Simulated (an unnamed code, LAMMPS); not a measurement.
## A ladder of settings on amorphous Hg33S25Se8 (66 atoms)

Aim: see how far forces, energy and pressure of amorphous Hg33S25Se8 (66 atoms) move when the settings change, and what each change costs. A setting counts as converged where the r.m.s. difference of forces stays under 1 % of the r.m.s. force.

Main program and level: unnamed code; Kohn-Sham DFT, PBE, PAW (set soft_2), plane waves.

## (1) The structure

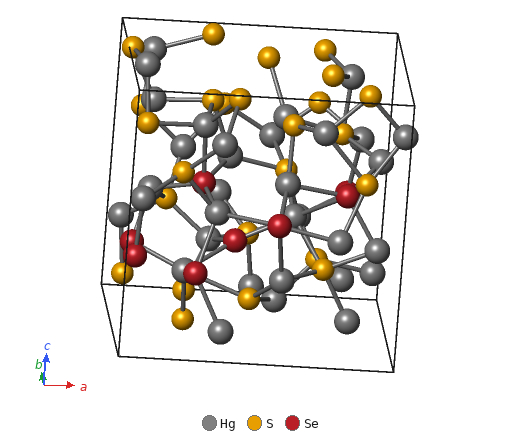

The starting structure, seen slightly off an axis (mercury grey, sulfur orange, selenium red). Bonds to atoms that aren't drawn are left out.

The cell holds 66 atoms: 33 Hg, 25 S and 8 Se. Its edges and angles: a = 12.034 Å, b = 12.034 Å, c = 12.034 Å, α = 90.0°, β = 90.0°, γ = 90.0°. 66 atoms (33 Hg, 25 S, 8 Se) placed at random at 7.67 g/cm³, melted at 2500 K for 10 ps at fixed volume with the Stillinger-Weber II-VI potential (Zhou et al., Phys. Rev. B 88, 085309 (2013)). Quenched from 2500 K to 500 K at 300 K/ps and fixed volume, held 5 ps, then minimised at fixed cell.

Limits known from the start: The quench rate of 300 K/ps is orders of magnitude faster than experiment, which tends to freeze in extra defects. The network of bonds at the start is that of the classical potential that made the cell, and needn't be the one that DFT or experiment would give. The Brillouin zone is sampled at Γ only, in a cell whose shortest periodic width is 12 Å. The levels lack spin–orbit coupling, which is large for the heavy elements here.

## (2) The classical run that made the cell

A classical potential supplies the starting structure, since it reaches far longer times than DFT.

This step: classical MD, Stillinger-Weber II-VI potential (Zhou et al., Phys. Rev. B 88, 085309 (2013)) (LAMMPS 22 Jul 2025 - Update 4).

Input file in.lmp:

```
# melt-quench of Hg33S25Se8
units metal
atom_style atomic
boundary p p p
region box block 0 12.0340 0 12.0340 0 12.0340
create_box 3 box
mass 1 200.5920   # Hg
mass 2 32.0600   # S
mass 3 78.9710   # Se
create_atoms 1 random 33 699039 NULL overlap 2.14 maxtry 2000
create_atoms 2 random 25 699046 NULL overlap 2.14 maxtry 2000
create_atoms 3 random 8 699053 NULL overlap 2.14 maxtry 2000
pair_style sw
pair_coeff * * CdTeZnSeHgS0.sw Hg S Se
neigh_modify delay 0 every 1 check yes
thermo_style custom step time temp pe press density
thermo_modify norm yes
timestep 0.001
thermo 100
min_style cg
minimize 1e-4 1e-4 200 2000
reset_timestep 0
velocity all create 2500 699040 mom yes dist gaussian
fix lim all nve/limit 0.05
fix lan all langevin 2500 2500 0.1 699041 zero yes
thermo 500
run 1000 post no
unfix lim
unfix lan
thermo 1666
fix md all nvt temp 2500 2500 0.1
run 10000 post no
unfix md
thermo 666
fix md all nvt temp 2500 500 0.1
run 6667 post no
unfix md
thermo 2500
fix md all nvt temp 500 500 0.1
run 5000 post no
unfix md
thermo 100
min_style cg
minimize 0 1e-3 2000 20000
write_dump all custom glass.dump id type xs ys zs modify sort id
```

Started as:

```bash
$ lmp -in in.lmp -log none -nocite
```

Numbers of over 12 decimals in the logs are rounded to 6 here.

The program printed:

```text
LAMMPS (22 Jul 2025 - Update 4)
Created orthogonal box = (0 0 0) to (12.034 12.034 12.034)
Created 33 atoms
Created 25 atoms
Created 8 atoms
   Step          Time           Temp          PotEng         Press         Density
         0   0              0              0.54188634     415905.29      7.6730171
        54   0.054          0             -1.5691311     -3929.1341      7.6730171
Minimization stats:
  Stopping criterion = energy tolerance
  Energy initial, next-to-last, final =
     0.541886335498442  -1.56900066676213  -1.56913110925386
  Force two-norm initial, final = 83.857476 0.36037248
  Iterations, force evaluations = 54 82
   Step          Time           Temp          PotEng         Press         Density
         0   0              2500          -1.5691311      8944.6757      7.6730171
       500   0.5            2286.926      -1.2787307      30445.269      7.6730171
      1000   1              2747.615      -1.3215743      40809.986      7.6730171
   Step          Time           Temp          PotEng         Press         Density
      1000   1              2747.615      -1.3215743      40809.986      7.6730171
      1666   1.666          2284.9981     -1.3152346      17091.454      7.6730171
      3332   3.332          2607.6376     -1.3416782      26284.776      7.6730171
      4998   4.998          2510.1659     -1.2990866      41483.202      7.6730171
      6664   6.664          2525.6277     -1.2946287      47431.965      7.6730171
      8330   8.33           2383.6625     -1.3144788      27091.829      7.6730171
      9996   9.996          2269.1103     -1.2586118      37805.247      7.6730171
[... 1 line left out ...]
   Step          Time           Temp          PotEng         Press         Density
[... 12 lines left out ...]
   Step          Time           Temp          PotEng         Press         Density
[... 4 lines left out ...]
   Step          Time           Temp          PotEng         Press         Density
     22667   22.667         474.30076     -1.6564034      6519.1887      7.6730171
     22700   22.7           474.30076     -1.7204876      9419.1331      7.6730171
     22800   22.8           474.30076     -1.725009       8614.7691      7.6730171
     22812   22.812         474.30076     -1.7250091      8613.1348      7.6730171
Minimization stats:
  Stopping criterion = force tolerance
  Energy initial, next-to-last, final =
     -1.65640338763428  -1.72500905136598  -1.72500905229366
  Force two-norm initial, final = 8.8144041 0.0009423101
  Iterations, force evaluations = 145 288
```

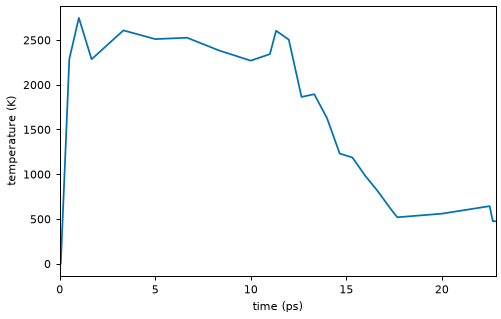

Temperature, plotted against time.

## (3) Plane-wave single point

This run is the reference for what follows, at a cutoff of 420 eV.

Input file input.yaml:

```yaml
crystal:
  lattice:
    - [12.034, 0.0, 0.0]
    - [0.0, 12.034, 0.0]
    - [0.0, 0.0, 12.034]
  atoms:
    - { symbol: Hg, position: [0.58747, 0.27832, 0.60484] }
    - { symbol: Hg, position: [0.28298, 0.40447, 0.77525] }
    - { symbol: Hg, position: [0.11319, 0.54977, 0.4898] }
    - { symbol: Hg, position: [0.24395, 0.36531, 0.23806] }
    - { symbol: Hg, position: [0.88454, 0.80795, 0.64783] }
    - { symbol: Hg, position: [0.69748, 0.12844, 0.84419] }
    - { symbol: Hg, position: [0.77475, 0.05373, 0.45904] }
    - { symbol: Hg, position: [0.58299, 0.16546, 0.27383] }
    - { symbol: Hg, position: [0.33264, 0.08561, 0.78976] }
    - { symbol: Hg, position: [0.39513, 0.97226, 0.37756] }
    - { symbol: Hg, position: [0.34812, 0.68047, 0.278] }
    - { symbol: Hg, position: [0.843, 0.31366, 0.09655] }
    - { symbol: Hg, position: [0.99021, 0.16634, 0.83633] }
    - { symbol: Hg, position: [0.92844, 0.27031, 0.37796] }
    - { symbol: Hg, position: [0.39942, 0.63652, 0.60432] }
    - { symbol: Hg, position: [0.58827, 0.5109, 0.1101] }
    - { symbol: Hg, position: [0.94457, 0.59746, 0.20656] }
    - { symbol: Hg, position: [0.10828, 0.65329, 0.79438] }
    - { symbol: Hg, position: [0.05707, 0.41472, 0.98751] }
    - { symbol: Hg, position: [0.86178, 0.94273, 0.08495] }
    - { symbol: Hg, position: [0.03798, 0.84242, 0.30508] }
    - { symbol: Hg, position: [0.58352, 0.54947, 0.7845] }
    - { symbol: Hg, position: [0.93359, 0.46877, 0.65857] }
    - { symbol: Hg, position: [0.53026, 0.85978, 0.06136] }
    - { symbol: Hg, position: [0.67187, 0.74498, 0.36323] }
    - { symbol: Hg, position: [0.63395, 0.47003, 0.43441] }
    - { symbol: Hg, position: [0.33645, 0.22466, 0.49822] }
    - { symbol: Hg, position: [0.81755, 0.63663, 0.92522] }
    - { symbol: Hg, position: [0.3711, 0.1036, 0.08672] }
    - { symbol: Hg, position: [0.04852, 0.04705, 0.58315] }
    - { symbol: Hg, position: [0.56503, 0.87954, 0.62577] }
    - { symbol: Hg, position: [0.24535, 0.85851, 0.56822] }
    - { symbol: Hg, position: [0.11987, 0.95482, 0.90156] }
    - { symbol: S, position: [0.48256, 0.32523, 0.1569] }
    - { symbol: S, position: [0.74152, 0.31358, 0.2853] }
    - { symbol: S, position: [0.32042, 0.61789, 0.81315] }
    - { symbol: S, position: [0.38336, 0.86248, 0.73768] }
    - { symbol: S, position: [0.84903, 0.13329, 0.99095] }
    - { symbol: S, position: [0.01628, 0.62536, 0.9917] }
    - { symbol: S, position: [0.60907, 0.66568, 0.55552] }
    - { symbol: S, position: [0.38833, 0.25766, 0.91871] }
    - { symbol: S, position: [0.06067, 0.85122, 0.0855] }
    - { symbol: S, position: [0.73603, 0.573, 0.25249] }
    - { symbol: S, position: [0.08414, 0.85275, 0.71596] }
    - { symbol: S, position: [0.32726, 0.91651, 0.98002] }
    - { symbol: S, position: [0.07006, 0.36011, 0.78287] }
    - { symbol: S, position: [0.72866, 0.82638, 0.96777] }
    - { symbol: S, position: [0.73404, 0.44694, 0.97635] }
    - { symbol: S, position: [0.25819, 0.44313, 0.03579] }
    - { symbol: S, position: [0.59574, 0.32018, 0.81585] }
    - { symbol: S, position: [0.19787, 0.17806, 0.6551] }
    - { symbol: S, position: [0.51278, 0.65414, 0.97424] }
    - { symbol: S, position: [0.86112, 0.12493, 0.6606] }
    - { symbol: S, position: [0.79841, 0.623, 0.71354] }
    - { symbol: S, position: [0.50054, 0.82535, 0.26801] }
    - { symbol: S, position: [0.18744, 0.73077, 0.40723] }
    - { symbol: S, position: [0.27346, 0.68872, 0.07917] }
    - { symbol: S, position: [0.73097, 0.92158, 0.74612] }
    - { symbol: Se, position: [0.26666, 0.14407, 0.28835] }
    - { symbol: Se, position: [0.81026, 0.31404, 0.56432] }
    - { symbol: Se, position: [0.55244, 0.07659, 0.50152] }
    - { symbol: Se, position: [0.29546, 0.44311, 0.54947] }
    - { symbol: Se, position: [0.05228, 0.43939, 0.31533] }
    - { symbol: Se, position: [0.85086, 0.85041, 0.43371] }
    - { symbol: Se, position: [0.03691, 0.06851, 0.36314] }
    - { symbol: Se, position: [0.42853, 0.48041, 0.33043] }
kpoints:
  mp_grid: { grid: [1, 1, 1] }
hamiltonian:
  xc: pbe
scf:
  occupations: { method: gaussian, width: 0.05 }
output:
  forces: true
  stress: true
  populations: true
  dos:
    method: { smearing: { sigma: 0.1 } }
    de: 0.1
    projected: { site_lists: { Hg: [Hg], S: [S], Se: [Se] } }
  eigenvalues: true
  write_density: true
  write_potential: true
  volumetric_format: npy
  elf: true
```

Started as:

```bash
$ dft run input.yaml --threads 4 --pin off --max-ram 8192MiB --backend cpu --events-out ev --progress --plain --runs-dir out
```

The program printed:

```text
Engine: dft, aarch64-unknown-linux-gnu
Pseudopotentials: kind: paw
Pseudopotential: Hg, paw, valence charge 20, recommended cutoff 420 eV (normal), Hg.paw
Pseudopotential: S, paw, valence charge 6, recommended cutoff 420 eV (normal), S.paw
Pseudopotential: Se, paw, valence charge 16, recommended cutoff 420 eV (normal), Se.paw
Functional definition: PBE
  parameter kappa = 0.804
  parameter beta = 0.066725
  exchange = pbe_x(kappa = kappa, mu = beta*pi^2/3)
  correlation = pbe_c(beta = beta)
Crystal: 66 atoms, lattice volume = 1742.730 Å³
Basis set: ecut = 420 eV, 34049 PW (Γ), exchange–correlation on 162×162×162 points (8 copies of the dense FFT grid, shifted against one another)
Bands: 563, of which v1, the nominal top of the filled ones, is band 469 counted from 1 (468 counted from 0)
Symmetry: 1 space group operations
Space group: P1 (ITA 1), of the structure as read, at distance tolerance 1.2e-4 Å
k-points: 1
Non-local potential: Hg, projectors of the file, l = 0: 3, l = 1: 2, l = 2: 2, l = 3: 1
Non-local potential: S, projectors of the file, l = 0: 2, l = 1: 2, l = 2: 2
Non-local potential: Se, projectors of the file, l = 0: 2, l = 1: 2, l = 2: 3, l = 3: 1
PAW form: soft (Blöchl's): semilocal exchange-correlation on the pseudo side does not see the compensation charge
PAW one-centre angular grid: Hg, 590 points (default); XC on 64 Gauss nodes
PAW one-centre angular grid: S, 110 points (default); XC on 64 Gauss nodes
PAW one-centre angular grid: Se, 590 points (default); XC on 64 Gauss nodes
Initial density: superposition of atomic densities (neutral atoms: chi_scale 0, normalization atom), corrected by the library's trained network
Initial wavefunctions: pseudopotential atomic-orbital guess
Functional: x = pbe(κ = 0.804, μ = 0.219515), c = pbe(β = 0.066725)
SCF iter   1: F=—  HF=-522134.705821 eV  |F-HF|=—  |Δ(HF+E_count)|=         —  Δρ=4.74e-3  dr2=1.13e0  ethr=1.77e-3  ⟨swp⟩=5.0  Hψ=1838  notcnv=0  defer=55
preconditioner: auto → LDOS  [insulator: Δε(μ)=0.095 eV  Ē_g=9.856 eV  σ=0.050 eV  W_gap=0.82  n_scr=460 (ndim 8)  ℏωp=21.7 eV  f_vac=0.110  D(μ)=18.59/eV (n_scr^D=80)  ε∞_Penn≈5.8  β→1.0]
SCF iter   2: F=—  HF=-522134.653034 eV  |F-HF|=—  |Δ(HF+E_count)|=   5.28e-2  Δρ=2.97e-3  dr2=4.61e-1  ethr=1.21e-4  ⟨swp⟩=3.0  Hψ=926  notcnv=0  defer=84
SCF iter   3: F=—  HF=-522134.602479 eV  |F-HF|=—  |Δ(HF+E_count)|=   5.06e-2  Δρ=7.92e-4  dr2=3.52e-2  ethr=4.92e-5  ⟨swp⟩=2.0  Hψ=772  notcnv=0  defer=84
SCF iter   4: F=—  HF=-522134.597854 eV  |F-HF|=—  |Δ(HF+E_count)|=   4.62e-3  Δρ=3.05e-4  dr2=4.47e-3  ethr=3.75e-6  ⟨swp⟩=2.0  Hψ=777  notcnv=0  defer=84
SCF iter   5: F=—  HF=-522134.597544 eV  |F-HF|=—  |Δ(HF+E_count)|=   3.10e-4  Δρ=1.72e-4  dr2=1.27e-3  ethr=4.76e-7  ⟨swp⟩=2.0  Hψ=733  notcnv=0  defer=84
SCF iter   6: F=—  HF=-522134.597423 eV  |F-HF|=—  |Δ(HF+E_count)|=   1.21e-4  Δρ=9.72e-5  dr2=4.59e-4  ethr=1.35e-7  ⟨swp⟩=2.0  Hψ=579  notcnv=0  defer=84
SCF iter   7: F=—  HF=-522134.597311 eV  |F-HF|=—  |Δ(HF+E_count)|=   1.13e-4  Δρ=5.16e-5  dr2=1.23e-4  ethr=4.89e-8  ⟨swp⟩=2.0  Hψ=551  notcnv=0  defer=84
SCF iter   8: F=—  HF=-522134.597360 eV  |F-HF|=—  |Δ(HF+E_count)|=   4.91e-5  Δρ=2.91e-5  dr2=3.73e-5  ethr=1.31e-8  ⟨swp⟩=2.0  Hψ=578  notcnv=0  defer=84
SCF iter   9: F=—  HF=-522134.603247 eV  |F-HF|=—  |Δ(HF+E_count)|=   5.89e-3  Δρ=1.61e-5  dr2=1.19e-5  ethr=3.98e-9  ⟨swp⟩=3.0  Hψ=864  notcnv=0  defer=84
SCF iter  10: F=—  HF=-522134.603245 eV  |F-HF|=—  |Δ(HF+E_count)|=   1.36e-6  Δρ=8.09e-6  dr2=2.98e-6  ethr=1.26e-9  ⟨swp⟩=2.0  Hψ=578  notcnv=0  defer=84
SCF iter  11: F=—  HF=-522134.603245 eV  |F-HF|=—  |Δ(HF+E_count)|=   2.78e-7  Δρ=4.01e-6  dr2=7.82e-7  ethr=3.18e-10  ⟨swp⟩=2.0  Hψ=577  notcnv=0  defer=84
SCF iter  12: F=—  HF=-522134.603245 eV  |F-HF|=—  |Δ(HF+E_count)|=   8.39e-8  Δρ=1.76e-6  dr2=1.33e-7  ethr=8.34e-11  ⟨swp⟩=2.0  Hψ=578  notcnv=0  defer=84
SCF iter  13: F=-522134.603245 eV  HF=-522134.603245 eV  |F-HF|=2.41e-8  |Δ(HF+E_count)|=   1.08e-8  Δρ=8.29e-7  dr2=3.15e-8  ethr=1.07e-11  ⟨swp⟩=15.0  Hψ=4149  notcnv=0
SCF 1 converged in 13 iterations: F = -522134.603245 eV  dr2 = 3.15e-8
  greatest PAW one-centre occupation: 1.000 electrons in one spin orbital (limit 2), on the Hg atom at site 10 (counted from 0), in its partial waves of l = 0
SCF converged after 13 iterations
Free energy (F): -522134.603245 eV
Harris-Foulkes:  -522134.603245 eV  (|F-HF|=2.41e-8)
Internal energy: -522134.556909 eV  (E = F + TS)
E sigma→0 (E₀):  -522134.580077 eV
Entropy (-TS):   -0.046336 eV (-0.702 meV/atom)
Fermi energy:    8.459572 eV
--- Per-component energies (eV) ---
  E_band       = -19564.589588
  E_kinetic    = 23461.075758
  E_local      = -141684.267311  (includes V_loc(G=0)·N_el)
  E_nonlocal   = -1625.708425
  E_hartree    = 62388.488542
  E_xc         = -10489.232112
  E_vxc        = -11564.970961  (∫ρ·V_xc dr)
  E_paw        = -358462.456189  (= ΣΔE_a)
  E_vpaw       = -12927.719189  (= ΣTr[D̂ρ^β])
  E_aug_tail   = 0.026050  (compensation charges beyond the density's cutoff)
  E_ewald      = -95722.483222
  E_smearing   = -0.046336  (= −TS)
  E_closure    = -0.000000  (closes the sum)
  Σ components = -522134.603245   (vs F -522134.603245, Δ=0.00e0)
--- Forces (eV/Å), atoms counted from 1 ---
  atom   1  Hg    -0.49317437     0.56445746     0.17938022
  atom   2  Hg     0.48412731     0.07428199     0.40757192
  atom   3  Hg    -0.35948797     0.12001172     0.79506789
  atom   4  Hg     0.35562859    -0.12083352    -0.58454277
  atom   5  Hg     0.05948282    -0.10666827     0.17236695
  atom   6  Hg    -0.23099339    -0.08762799    -0.54387250
  atom   7  Hg     0.00691753     0.00299043     0.00867186
  atom   8  Hg    -0.09388204     0.46766413    -0.06462109
  atom   9  Hg     0.23134331    -0.43395977     0.28323188
  atom  10  Hg    -0.79299047    -0.34486289     0.14112553
  atom  11  Hg    -0.12972288    -0.44422116    -0.77450299
  atom  12  Hg    -0.28826986     0.32779815     0.13637662
  atom  13  Hg     0.85583120    -0.14629856     0.02315166
  atom  14  Hg    -0.02417452    -0.49173857    -0.18522292
[...]
atom  65  Se    -0.08071590     0.64288401     0.07544728
  atom  66  Se     0.05089952    -0.33830765    -0.20070170
  max |Σ_I F_I| component: 4.50e-6 eV/Å
--- Stress (GPa, compression-positive) ---
        1.929251       0.331126       0.537445
        0.331126       0.521898       0.413994
        0.537445       0.413994       1.283416
  P = ⅓ Tr σ = 1.2449 GPa (12.449 kbar)
--- Band table (eV) ---
  k-point 0: bands = ["-106.5028", "-106.4392", "-106.4335", "-106.3574", [... 547 levels ...], "14.6162", "14.6720", "14.6911", "14.7609", "14.8085", "14.8205", "14.9038", "14.9212", "15.0043", "15.1039", "15.1075", "15.1918"]
--- Löwdin populations: 66 sites ---
  site symbol       q [e]
     0     Hg     19.2212
     1     Hg     18.9950
     2     Hg     19.1235
[...]
65     Se     16.5335
  spilling = 0.007693 (of n_electrons = 938.000000)
```

Elapsed: 44 s, on 4 threads of Arm Neoverse V2, shared host; peak memory 2.7 GiB.

In the SCF lines HF is the Harris–Foulkes energy and dr2 the Hartree energy of the density residual, in eV; the loop may stop once dr2 is under the threshold and the program's other checks hold. Hψ counts applications of the Hamiltonian.

The run gave:

- free energy: -522134.6032 eV
- free energy per atom: -7911.1304 eV/atom
- SCF cycles: 13
- pressure: 1.245 GPa
- r.m.s. force component: 0.3906 eV/Å
- longest force: 1.248 eV/Å
- Fermi energy: 8.46 eV
- levels partly filled by over 2 per cent: 2
- spilling of the projection: 0.007693

The r.m.s. force component of 0.39 eV/Å and the pressure of 1.2 GPa set the scale for the differences below.

(Part 1 of 3 ends here.)

[Logs are printed without paths, hosts, clocks, repeated set-up lines and the standing remarks that a program may print on its own settings, such as how far it seeks lower states.]

[Hosts, paths, dates, database ids (printed as entryN), source tags and the programs' standing remarks are cut or masked in the printed files.]
